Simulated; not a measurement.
# RuB₂: vibrational heat capacity

RuB₂, orthorhombic, space group Pmmn (No. 59), a = 2.852 Å, b = 4.625 Å and c = 4.023 Å. The phonons behind the curve were computed with PBEsol from force constants that density-functional perturbation theory gave on 4 × 4 × 4 wavevectors (a plane-wave cutoff of 420 eV and 12 × 8 × 12 k-points), at the computed lattice constants.

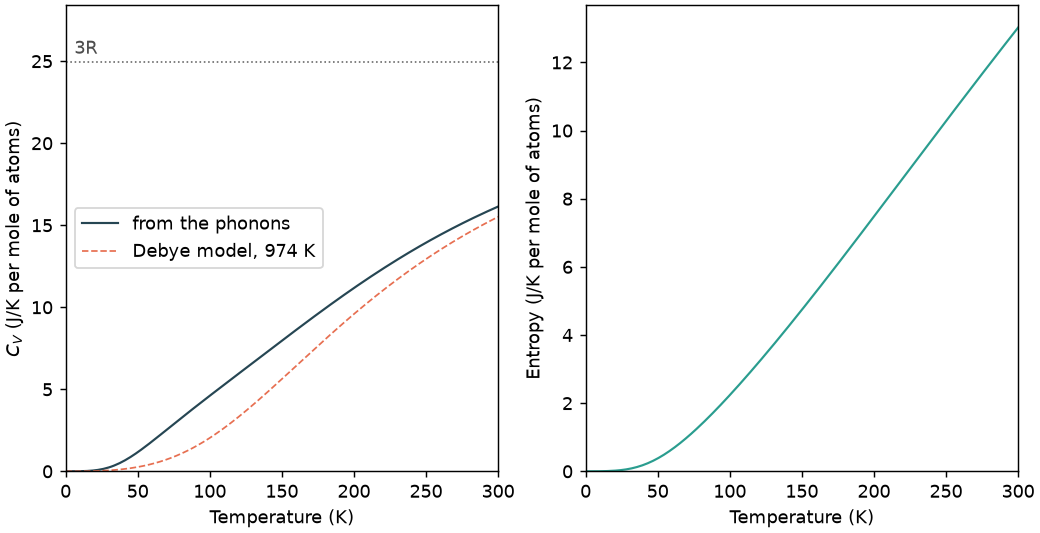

At 300 K the heat capacity is 16.1 J/K per mole of atoms, 65 % of the classical 3R = 24.9. It passes half of the classical value at 222 K. The highest phonon frequency is 835 cm⁻¹, which corresponds to 1202 K: far below that temperature the stiffest modes are hardly excited. The dashed line is a Debye model with 974 K, taken from the second moment of the spectrum. It departs most near 114 K, where it is 2.6 J/K lower than the sum over the computed modes. The vibrational entropy at 300 K is 13.0 J/K per mole of atoms. All of this is harmonic, at constant volume.

Cost of the run (DFPT phonons, PBEsol, B2Ru, 6 atoms, k-mesh 12×8×12, cutoff 420 eV, q-mesh 4×4×4): 23 s of wall time on 1 × NVIDIA GB200 with 16 threads of Arm Neoverse V2, shared host.
